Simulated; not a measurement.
**SiH$_{4}$SeO$_{3}$: single-point calculation**

System: SiH$_{4}$SeO$_{3}$, SMILES O[Si](O)(O)[SeH].
Method: UKS B3LYP/pcseg-2.

The geometry comes from this level: PBE0-D4/def2-TZVP. Figures and captions count atoms from 1; the log counts them from 0 in places.

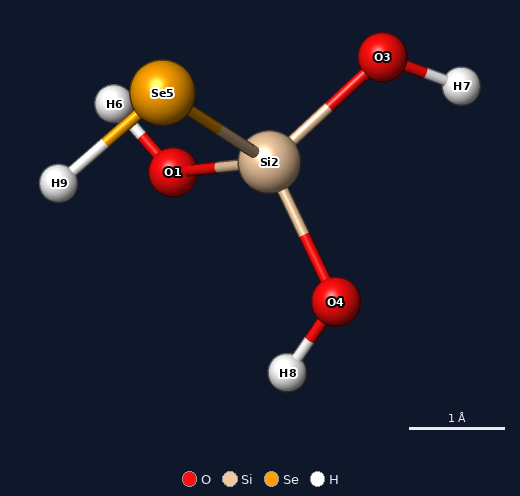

**Figure 1.** The structure (ball-and-stick view, seen at a tilt; atoms are numbered from 1 in the order of the input).

Input
```yaml
crystal:
  periodic: [false, false, false]
  atoms:
    - {symbol: O, position_ang: [-0.635250, 0.736390, -1.154628]}
    - {symbol: Si, position_ang: [0.222051, -0.084962, -0.028481]}
    - {symbol: O, position_ang: [1.838467, -0.069388, -0.218566]}
    - {symbol: O, position_ang: [-0.276096, -1.632444, -0.160413]}
    - {symbol: Se, position_ang: [-0.024367, 0.890650, 2.004064]}
    - {symbol: H, position_ang: [-0.597302, 1.693349, -1.106667]}
    - {symbol: H, position_ang: [2.216925, -0.785621, -0.732626]}
    - {symbol: H, position_ang: [-1.173388, -1.772604, -0.467233]}
    - {symbol: H, position_ang: [-1.482539, 0.978329, 1.847350]}
basis:
  gaussian: {orbitals: pcseg-2}
magnetization: {spin_polarized: true, initial_magnetization: 0}
hamiltonian: {xc: {name: B3LYP}}
output: {forces: true}
```

Machine: 4 threads of Arm Neoverse V1, 23 GiB of memory available, shared host.

Run as:
```bash
dft run in.yaml --threads 4 --pin off --events-out ev --progress --plain --max-ram 10444MiB
```

The program's output
```
Functional definition: B3LYP
  name "B3LYP"
  cite "Stephens, Devlin, Chabalowski & Frisch, J. Phys. Chem. 98, 11623 (1994) doi:10.1021/j100096a001"
  cite "Becke, Phys. Rev. A 38, 3098 (1988) doi:10.1103/PhysRevA.38.3098"
  cite "Lee, Yang & Parr, Phys. Rev. B 37, 785 (1988) doi:10.1103/PhysRevB.37.785"
  cite "Vosko, Wilk & Nusair, Can. J. Phys. 58, 1200 (1980) doi:10.1139/p80-159"
  parameter a0 = 0.2
  parameter ax = 0.72
  parameter ac = 0.81
  exchange = (1 - a0 - ax)*slater_x + ax*b88_x + a0*exact_x
  correlation = (1 - ac)*vwn_rpa_c + ac*lyp_c
1347 factors; their error is unknown
mean field evaluation 1: about -79430.8810 eV, gradient 6.7e1 eV
mean field evaluation 2: about -79403.3760 eV, gradient 1.1e2 eV
mean field evaluation 4: about -79444.5645 eV, gradient 3.5e0 eV
mean field evaluation 8: about -79444.8565 eV, gradient 2.4e-1 eV
mean field evaluation 16: about -79444.8566 eV, gradient 6.9e-5 eV
mean field -79444.85663437 eV, -2919.5446316550 hartree, gradient 1.2e-5 eV, S^2 0.000000; 0 other end points of the search recorded, 0 dependent functions left out
the calculation of the forces begins
reference -79444.85689740 eV, -2919.5446413212 hartree; 38, 38 occupied and 185, 185 virtual orbitals, 1347 factors
Total energy: -79444.85689740 eV, -2919.5446413212 hartree
Atom 0 at    -0.635250     0.736390    -1.154628 Å, force    -0.041297     0.106805    -0.080845 eV/Å
Atom 1 at     0.222051    -0.084962    -0.028481 Å, force     0.036520    -0.033839     0.008457 eV/Å
Atom 2 at     1.838467    -0.069388    -0.218566 Å, force     0.116400    -0.046495    -0.067325 eV/Å
Atom 3 at    -0.276096    -1.632444    -0.160413 Å, force    -0.077128    -0.101835    -0.036491 eV/Å
Atom 4 at    -0.024367     0.890650     2.004064 Å, force     0.028861     0.098052     0.227043 eV/Å
Atom 5 at    -0.597302     1.693349    -1.106667 Å, force    -0.036351     0.023322    -0.063786 eV/Å
Atom 6 at     2.216925    -0.785621    -0.732626 Å, force     0.073524     0.008651    -0.007846 eV/Å
Atom 7 at    -1.173388    -1.772604    -0.467233 Å, force    -0.013271    -0.072150    -0.003568 eV/Å
Atom 8 at    -1.482539     0.978329     1.847350 Å, force    -0.087257     0.017489     0.024360 eV/Å
Dipole moment:    -0.259015     0.014410    -0.287587 e Å
```

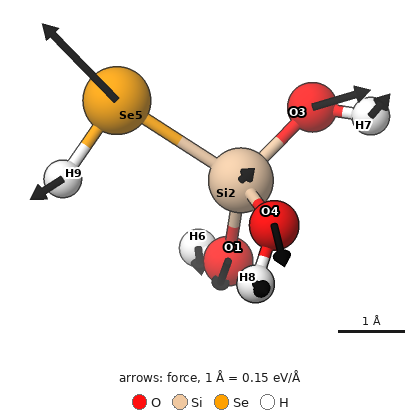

**Figure 2.** Forces on the atoms as black arrows (ball-and-stick view, seen at a tilt; atoms are numbered from 1 in the order of the input). The largest act on Se5 (0.25 eV/Å); O1, O3 (0.14 eV/Å); O4 (0.13 eV/Å); H9 (0.09 eV/Å), among others. The geometry is not a stationary point of this energy.

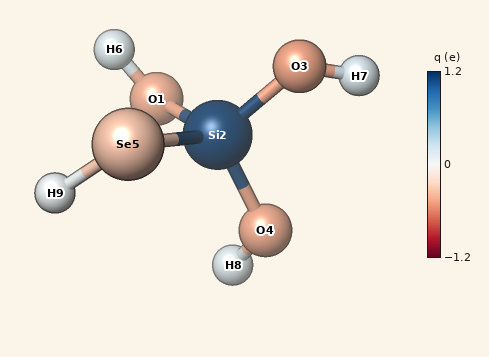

**Figure 3.** Mulliken charges, as the colour of each atom (ball-and-stick view, seen at a tilt; atoms are numbered from 1 in the order of the input; Mulliken charges depend strongly on the basis). By element: O −0.51, Si +1.17, Se −0.32 and H +0.06 to +0.21 e.

Key numbers

- outcome: converged
- total energy: −79444.8569 eV
- SCF solution under orbital rotations: stable
- largest force (length of the vector): 0.249 eV/Å
- dipole moment: 1.86 D
- wall time: 7.5 s (CPU time 28 s)
- peak memory: 0.87 GiB
